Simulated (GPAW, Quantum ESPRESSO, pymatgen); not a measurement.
# How much do settings and programs move the PBE cell of Cu (Copper)?

A determination of Cu (Copper) (doi:10.1007/BF01174717, 1988; from the Crystallography Open Database) has the symmetry Fm-3m by its coordinates and, in the standard setting, a = 3.6130 Å, at 293 K. Of 3 other database entries left by a screen for date, conditions and known doubts (one for each paper, copies merged, outliers from papers on other subjects dropped), 3 agree within 0.3 % on the edges; their volumes differ by +0.1 to +0.2 %. The calculations give a static lattice, without the thermal and zero-point expansion that the measured cell holds, so a cell somewhat smaller than measured can be the better one. Before PBE is judged against this, how far do numerical settings and the program move its result?

Calculated with Quantum ESPRESSO 7.5; plane-wave DFT, scalar-relativistic, without spin-orbit coupling; levels PBE, program as each step says.

## 1. The starting structure

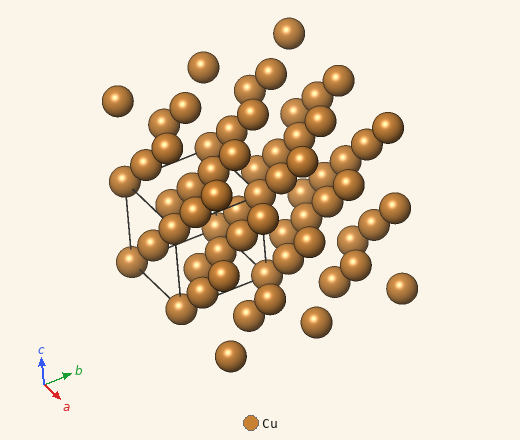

The cell as given, from a free direction (copper orange). 2×2×2 cells are drawn. This picture shows the conventional cell, with its axes. Some periodic images of atoms are drawn too.

## 2. PBE, the base run (Quantum ESPRESSO, GBRV 1.5 ultrasoft)

PBE is the base level; it sets the cell against which the other runs are read. The cutoff is 544 eV.

Input file pw.in:

```
&control
  calculation = 'vc-relax'
  pseudo_dir = './'
  outdir = './tmp'
  disk_io = 'none'
  tstress = .true.
  tprnfor = .true.
  forc_conv_thr = 3.89e-04
  etot_conv_thr = 1.0e-4
  nstep = 60
/
&system
  ibrav = 0
  nat = 1
  ntyp = 1
  ecutwfc = 40
  ecutrho = 240
  occupations = 'smearing'
  smearing = 'fd'
  degauss = 0.00367
/
&electrons
  conv_thr = 5.0e-09
  mixing_beta = 0.4
  electron_maxstep = 120
/
&ions
/
&cell
  press_conv_thr = 0.15
/
ATOMIC_SPECIES
  Cu 63.546 cu_pbe_v1.2.uspp.F.UPF
CELL_PARAMETERS angstrom
  0.00000000 1.80650000 1.80650000
  1.80650000 0.00000000 1.80650000
  1.80650000 1.80650000 0.00000000
ATOMIC_POSITIONS crystal
  Cu 0.00000000 0.00000000 0.00000000
K_POINTS automatic
  16 16 16 0 0 0
```

Launch:

```sh
> OMP_NUM_THREADS=1 mpirun -n 4 pw.x -nk 4 -in pw.in > pw.x.log
```

Output:

```text
Program PWSCF v.7.5 starts

     This program is part of the open-source Quantum ESPRESSO suite
     for quantum simulation of materials; please cite
         "P. Giannozzi et al., J. Phys.:Condens. Matter 21 395502 (2009);
         "P. Giannozzi et al., J. Phys.:Condens. Matter 29 465901 (2017);
         "P. Giannozzi et al., J. Chem. Phys. 152 154105 (2020);
          URL
     in publications or presentations arising from this work. More details at

     Parallel version (MPI & OpenMP), running on       4 processor cores
     Number of MPI processes:                 4
     Threads/MPI process:                     1

     MPI processes distributed on     1 nodes
     56351 MiB available memory on the printing compute node when the environment starts

     Current dimensions of program PWSCF are:
     Max number of different atomic species (ntypx) = 10
     Max number of k-points (npk) =  40000
     Max angular momentum in pseudopotentials (lmaxx) =  4
     Message from routine setup:
     using ibrav=0 with symmetry is DISCOURAGED, use correct ibrav instead

     K-points division:     npool     =       4
     Subspace diagonalization in iterative solution of the eigenvalue problem:
     a serial algorithm will be used

     G-vector sticks info
     --------------------
     sticks:   dense  smooth     PW     G-vecs:    dense   smooth      PW
     Sum         379     253     91                 5029     2733     561

     Using Slab Decomposition

     bravais-lattice index     =            0
     lattice parameter (alat)  =       4.8278  a.u.
     unit-cell volume          =      79.5684 (a.u.)^3
     number of atoms/cell      =            1
     number of atomic types    =            1
     number of electrons       =        19.00
     number of Kohn-Sham states=           14
     kinetic-energy cutoff     =      40.0000  Ry
     charge density cutoff     =     240.0000  Ry
     scf convergence threshold =      5.0E-09
     mixing beta               =       0.4000
     number of iterations used =            8  plain     mixing
     energy convergence thresh.=      1.0E-04
     force convergence thresh. =      3.9E-04
     press convergence thresh. =      1.5E-01
     Exchange-correlation= SLA  PW   PBE  PBE
                           (   1   4   3   4   0   0   0)
     nstep                     =           60

     celldm(1)=   4.827828  celldm(2)=   0.000000  celldm(3)=   0.000000
     celldm(4)=   0.000000  celldm(5)=   0.000000  celldm(6)=   0.000000

     crystal axes: (cart. coord. in units of alat)
               a(1) = (   0.000000   0.707107   0.707107 )
               a(2) = (   0.707107   0.000000   0.707107 )
               a(3) = (   0.707107   0.707107   0.000000 )

     reciprocal axes: (cart. coord. in units 2 pi/alat)
               b(1) = ( -0.707107  0.707107  0.707107 )
               b(2) = (  0.707107 -0.707107  0.707107 )
               b(3) = (  0.707107  0.707107 -0.707107 )

     PseudoPot. # 1 for Cu read from file:
     ./cu_pbe_v1.2.uspp.F.UPF
     Pseudo is Ultrasoft + core correction, Zval = 19.0
     Generated by new atomic code, or converted to UPF format
     Using radial grid of  867 points,  6 beta functions with:
                l(1) =   0
                l(2) =   0
                l(3) =   1
                l(4) =   1
                l(5) =   2
                l(6) =   2
     Q(r) pseudized with  8 coefficients,  rinner =    1.150   1.150   1.150
                                                       1.150   1.150

     atomic species   valence    mass     pseudopotential
     Cu               19.00    63.54600     Cu( 1.00)

     48 Sym. Ops., with inversion, found

   Cartesian axes

     site n.     atom                  positions (alat units)
         1        Cu     tau(   1) = (   0.0000000   0.0000000   0.0000000  )

     number of k points=   145  Fermi-Dirac smearing, width (Ry)=  0.0037
     [... k-point list left out ...]

     Dense  grid:     5029 G-vectors     FFT dimensions: (  24,  24,  24)

     Smooth grid:     2733 G-vectors     FFT dimensions: (  20,  20,  20)

     Estimated max dynamical RAM per process >      12.25 MB

     Estimated total dynamical RAM >      45.31 MB

     Check: negative core charge=   -0.000002

     Initial potential from superposition of free atoms

     starting charge      18.0000, renormalised to      19.0000
     Starting wfcs are   13 randomized atomic wfcs +    1 random wfcs

     total cpu time spent up to now is        0.7 secs

     per-process dynamical memory:    12.8 Mb

     Self-consistent Calculation

     iteration #  1     ecut=    40.00 Ry     beta= 0.40
     Davidson diagonalization with overlap
     ethr =  1.00E-02,  avg # of iterations =  5.0

     total cpu time spent up to now is        1.1 secs

     total energy              =    -401.73249695 Ry
     estimated scf accuracy    <       5.17358287 Ry

     iteration #  2     ecut=    40.00 Ry     beta= 0.40
     Davidson diagonalization with overlap
     ethr =  1.00E-02,  avg # of iterations =  3.0

     total cpu time spent up to now is        1.5 secs

     total energy              =    -403.48178332 Ry
     estimated scf accuracy    <       2.91058113 Ry

     iteration #  3     ecut=    40.00 Ry     beta= 0.40
[...]
Results may differ from those at the preceding step.

     G-vector sticks info
     --------------------
     sticks:   dense  smooth     PW     G-vecs:    dense   smooth      PW
     Sum         379     253     91                 5029     2733     561

     Using Slab Decomposition

     bravais-lattice index     =            0
     lattice parameter (alat)  =       4.8278  a.u.
     unit-cell volume          =      80.5144 (a.u.)^3
     number of atoms/cell      =            1
     number of atomic types    =            1
     number of electrons       =        19.00
     number of Kohn-Sham states=           14
     kinetic-energy cutoff     =      40.0000  Ry
     charge density cutoff     =     240.0000  Ry
     scf convergence threshold =      5.0E-09
     mixing beta               =       0.4000
     number of iterations used =            8  plain     mixing
     press convergence thresh. =      1.5E-01
     Exchange-correlation= SLA  PW   PBE  PBE
                           (   1   4   3   4   0   0   0)

     celldm(1)=   4.827828  celldm(2)=   0.000000  celldm(3)=   0.000000
     celldm(4)=   0.000000  celldm(5)=   0.000000  celldm(6)=   0.000000

     crystal axes: (cart. coord. in units of alat)
               a(1) = (  -0.000000   0.709898   0.709898 )
               a(2) = (   0.709898  -0.000000   0.709898 )
               a(3) = (   0.709898   0.709898  -0.000000 )

     reciprocal axes: (cart. coord. in units 2 pi/alat)
               b(1) = ( -0.704326  0.704326  0.704326 )
               b(2) = (  0.704326 -0.704326  0.704326 )
               b(3) = (  0.704326  0.704326 -0.704326 )

     PseudoPot. # 1 for Cu read from file:
     ./cu_pbe_v1.2.uspp.F.UPF
     Pseudo is Ultrasoft + core correction, Zval = 19.0
     Generated by new atomic code, or converted to UPF format
     Using radial grid of  867 points,  6 beta functions with:
                l(1) =   0
                l(2) =   0
                l(3) =   1
                l(4) =   1
                l(5) =   2
                l(6) =   2
     Q(r) pseudized with  8 coefficients,  rinner =    1.150   1.150   1.150
                                                       1.150   1.150

     atomic species   valence    mass     pseudopotential
     Cu               19.00    63.54600     Cu( 1.00)

     48 Sym. Ops., with inversion, found

   Cartesian axes

     site n.     atom                  positions (alat units)
         1        Cu     tau(   1) = (   0.0000000   0.0000000   0.0000000  )

     number of k points=   145  Fermi-Dirac smearing, width (Ry)=  0.0037
     [... k-point list left out ...]

     Dense  grid:     5029 G-vectors     FFT dimensions: (  24,  24,  24)

     Smooth grid:     2733 G-vectors     FFT dimensions: (  20,  20,  20)

     Estimated max dynamical RAM per process >      12.32 MB

     Estimated total dynamical RAM >      45.60 MB

     Check: negative core charge=   -0.000002

     Initial potential from superposition of free atoms

     starting charge      18.0000, renormalised to      19.0000
     Starting wfcs are   13 randomized atomic wfcs +    1 random wfcs

[...]
per-process dynamical memory:    17.8 Mb

     Self-consistent Calculation

[...]
c_bands:  1 eigenvalues not converged
[...]
total energy              =    -403.78241652 Ry
[...]
iteration # 20     ecut=    40.00 Ry     beta= 0.40
     Davidson diagonalization with overlap
     ethr =  3.17E-10,  avg # of iterations =  2.0

     total cpu time spent up to now is       14.0 secs

     total energy              =    -403.78241650 Ry
     estimated scf accuracy    <       0.00000022 Ry

     iteration # 21     ecut=    40.00 Ry     beta= 0.40
     Davidson diagonalization with overlap
     ethr =  3.17E-10,  avg # of iterations =  1.0

     total cpu time spent up to now is       14.2 secs

     total energy              =    -403.78241650 Ry
     estimated scf accuracy    <       0.00000010 Ry

     iteration # 22     ecut=    40.00 Ry     beta= 0.40
     Davidson diagonalization with overlap
     ethr =  3.17E-10,  avg # of iterations =  1.0

     total cpu time spent up to now is       14.4 secs

     total energy              =    -403.78241648 Ry
     estimated scf accuracy    <       0.00000007 Ry

     iteration # 23     ecut=    40.00 Ry     beta= 0.40
     Davidson diagonalization with overlap
     ethr =  3.17E-10,  avg # of iterations =  1.6

     total cpu time spent up to now is       14.7 secs

     total energy              =    -403.78241649 Ry
     estimated scf accuracy    <       0.00000002 Ry

     iteration # 24     ecut=    40.00 Ry     beta= 0.40
     Davidson diagonalization with overlap
     ethr =  7.95E-11,  avg # of iterations =  1.4

     total cpu time spent up to now is       14.9 secs

     End of self-consistent calculation
     [... eigenvalues left out ...]
     the Fermi energy is    15.8396 ev

!    total energy              =    -403.78241649 Ry
     estimated scf accuracy    <          9.6E-10 Ry
     smearing contrib. (-TS)   =      -0.00018864 Ry
     internal energy E=F+TS    =    -403.78222785 Ry

     The total energy is F=E-TS. E is the sum of the following terms:
     one-electron contribution =    -269.72598303 Ry
     hartree contribution      =     146.22058155 Ry
     xc contribution           =     -38.81103401 Ry
     ewald contribution        =    -241.46579237 Ry

     convergence has been achieved in  24 iterations

     Forces acting on atoms (cartesian axes, Ry/au):

     atom    1 type  1   force =     0.00000000    0.00000000    0.00000000

     Total force =     0.000000     Total SCF correction =     0.000000

     Computing stress (Cartesian axis) and pressure

          total   stress  (Ry/bohr**3)                   (kbar)     P=        2.02
   0.00001372   0.00000000   0.00000000            2.02        0.00        0.00
   0.00000000   0.00001372   0.00000000            0.00        2.02        0.00
   0.00000000   0.00000000   0.00001372            0.00        0.00        2.02

     Message from routine punch:
     Nothing written, as per user request (disk_io='none')

     [... timings left out ...]
=------------------------------------------------------------------------------=
   JOB DONE.
=------------------------------------------------------------------------------=
```

The job ended after 16 s (4 MPI ranks of Arm Neoverse N1, shared host; peak memory 0.2 GiB; 62 s of CPU time).

The steps of the relaxation:

| step | energy less that of the first step (eV) | largest force (eV/Å) | volume (Å³) |
| --- | --- | --- | --- |
| 1 | 0.0000 | 0.0000 | 11.79 |
| 2 | -0.0011 | 0.0000 | 11.93 |
| 3 | -0.0014 | 0.0000 | 11.93 |

| conventional cell, symmetrised | before | after | change |
| --- | --- | --- | --- |
| a (Å) | 3.613 | 3.627 | +0.4 % |
| b (Å) | 3.613 | 3.627 | +0.4 % |
| c (Å) | 3.613 | 3.627 | +0.4 % |
| volume (Å³/atom) | 11.79 | 11.93 | +1.2 % |

The relaxed structure:

```xyz
1
Lattice="0.0000 1.8136 1.8136 1.8136 0.0000 1.8136 1.8136 1.8136 0.0000" Properties=species:S:1:pos:R:3 pbc="T T T"
Cu    0.0000    0.0000    0.0000
```

Quantum ESPRESSO ends a cell relaxation with one calculation on a basis chosen anew, whose energy isn't comparable with those of the walk. The program keeps the symmetry of the start, so no distortion to lower symmetry was tested.

Conventional cell: a = 3.6273 Å (+0.39 %); volume 11.931 Å³ an atom.

PBE: volume error +1.2 %.

## 3. PBE, k-mesh 8×8×8

This run takes the base input with another k-mesh, to see whether the cell has converged in Brillouin-zone sampling.

Edit pw.in of step 2 so:

```diff
@@ -40,2 +40,2 @@
 K_POINTS automatic
-  16 16 16 0 0 0
+  8 8 8 0 0 0
```

Output:

```text
[banner, memory and clock lines left out]
Program PWSCF v.7.5 starts

          URL

     Message from routine setup:
     using ibrav=0 with symmetry is DISCOURAGED, use correct ibrav instead

     G-vector sticks info

     bravais-lattice index     =            0
     lattice parameter (alat)  =       4.8278  a.u.
     unit-cell volume          =      79.5684 (a.u.)^3
     number of atoms/cell      =            1
[...]
Total force =     0.000000     Total SCF correction =     0.000000

     Computing stress (Cartesian axis) and pressure

          total   stress  (Ry/bohr**3)                   (kbar)     P=        2.01
[...]
-0.00000000   0.00001364  -0.00000000           -0.00        2.01       -0.00
  -0.00000000  -0.00000000   0.00001364           -0.00       -0.00        2.01

     Message from routine punch:
     Nothing written, as per user request (disk_io='none')

     [... timings left out ...]
[key lines of the parts left out:]
!    total energy              =    -403.78019376 Ry
the Fermi energy is    15.6838 ev
convergence has been achieved in  21 iterations
```

Wall time 8.4 s (4 MPI ranks); peak memory 0.2 GiB.

Conventional cell: a = 3.6353 Å (+0.62 %); volume 12.010 Å³ an atom.

PBE, k-mesh 8×8×8: volume error +1.9 %, against +1.2 % for PBE; the edges move by 0.22 % at most.

## 4. PBE, cutoff 735 eV

This run takes the base input with another plane-wave cutoff, for wavefunctions and density alike. Stress converges more slowly with the basis than energy does, so cells feel a low cutoff first.

Edit pw.in of step 3 so:

```diff
@@ -15,4 +15,4 @@
   ntyp = 1
-  ecutwfc = 40
-  ecutrho = 240
+  ecutwfc = 54
+  ecutrho = 324
   occupations = 'smearing'
@@ -40,2 +40,2 @@
 K_POINTS automatic
-  8 8 8 0 0 0
+  16 16 16 0 0 0
```

Output:

```text
[banner, memory and clock lines left out]
Program PWSCF v.7.5 starts

          URL

     Message from routine setup:
     using ibrav=0 with symmetry is DISCOURAGED, use correct ibrav instead

     G-vector sticks info

     bravais-lattice index     =            0
     lattice parameter (alat)  =       4.8278  a.u.
     unit-cell volume          =      79.5684 (a.u.)^3
     number of atoms/cell      =            1
[...]
Total force =     0.000000     Total SCF correction =     0.000000

     Computing stress (Cartesian axis) and pressure

          total   stress  (Ry/bohr**3)                   (kbar)     P=        0.47
[...]
0.00000000   0.00000322   0.00000000            0.00        0.47        0.00
   0.00000000   0.00000000   0.00000322            0.00        0.00        0.47

     Message from routine punch:
     Nothing written, as per user request (disk_io='none')

     [... timings left out ...]
[key lines of the parts left out:]
!    total energy              =    -403.78475722 Ry
the Fermi energy is    15.8530 ev
convergence has been achieved in  25 iterations
```

Wall time 52 s (4 MPI ranks); peak memory 0.23 GiB.

Conventional cell: a = 3.6262 Å (+0.37 %); volume 11.921 Å³ an atom.

PBE, cutoff 735 eV: volume error +1.1 %, against +1.2 % for PBE; the edges move by 0.03 % at most.

## 5. PBE (GPAW)

PBE is run once more in GPAW, as an independent check.

An ASE script drives it: GPAW 26.7.0, plane waves to 700 eV, k-mesh 16×16×16, Fermi–Dirac 0.05 eV, symmetry fixed, BFGS on atoms and cell to 0.01 eV/Å.

Launch:

```sh
> OMP_NUM_THREADS=1 mpirun -n 4 gpaw python run.py > run.log
```

Output:

```text
Step     Time          Energy          fmax
BFGS:    0 --:--:--       -3.686233        0.189263
BFGS:    1 --:--:--       -3.688211        0.099359
BFGS:    2 --:--:--       -3.689474        0.002606
converged: True
cell: [ 2.56936  2.56936  2.56936 60.      60.      60.     ]
pressure (GPa): 0.035
```

Hardware: 4 MPI ranks.

Conventional cell: a = 3.6336 Å (+0.57 %); volume 11.994 Å³ an atom.

PBE (GPAW): volume error +1.7 %, against +1.2 % for PBE; the edges move by 0.18 % at most.

## 6. Side by side

| run | Δa (%) | ΔV (%) | wall time |
| --- | --- | --- | --- |
| PBE | +0.39 | +1.2 | 16 s |
| PBE, k-mesh 8×8×8 | +0.62 | +1.9 | 8.4 s |
| PBE, cutoff 735 eV | +0.37 | +1.1 | 52 s |
| PBE (GPAW) | +0.57 | +1.7 | – |

Quantum ESPRESSO times are on 4 MPI ranks of Arm Neoverse N1, shared host.

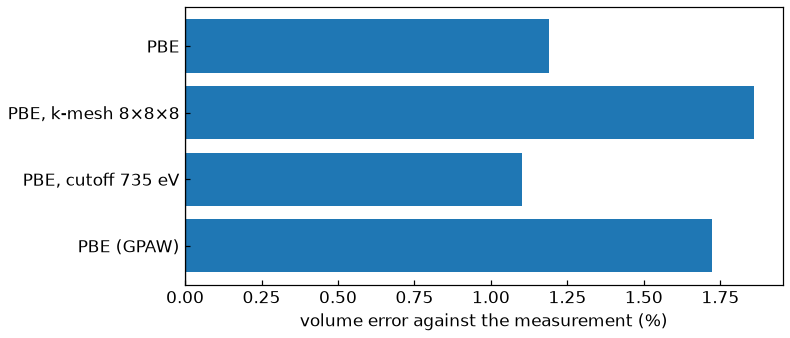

Volume error of each run; bars to the left are cells smaller than measured.

## 7. Results

* measured volume: 11.791 Å³ an atom
* PBE, base settings: 11.931 Å³ an atom (+1.2 %)
* range over the runs of the table: +1.1 to +1.9 %

Among the runs of the table, settings and programs move the PBE volume by 0.7 points at most (PBE, k-mesh 8×8×8) and single edges by 0.22 %, against a volume error of +1.2 % in the base run. A higher cutoff moves no edge by more than 0.03 %; the mesh wasn't tightened in the runs shown. Across programs and their potentials the volume differs by +0.5 points (PBE (GPAW)); their own cutoffs and meshes weren't tested, so this compares set-ups and not programs. Thermal and zero-point motion add to the measured volume, from a few tenths of a percent in stiff or open networks to a few percent in soft salts, soft metals and crystals of the lightest elements. A static lattice lacks it, so the fair target lies below the measured volume, by an amount that wasn't calculated. The other entries differ from the reference by up to 0.2 % in volume. The series held 14 more runs that this account leaves out, of which 2 used unsound settings on purpose and 4 others didn't finish. Their results may lie outside the ranges given here.

[Logs are printed without paths, hosts, clocks, repeated set-up lines and the standing remarks that a program may print on its own settings, such as how far it seeks lower states.]

[Hosts, paths, dates, database ids (printed as entryN), source tags and the programs' standing remarks are cut or masked in the printed files.]

[Quantum ESPRESSO's closing line is left out.]
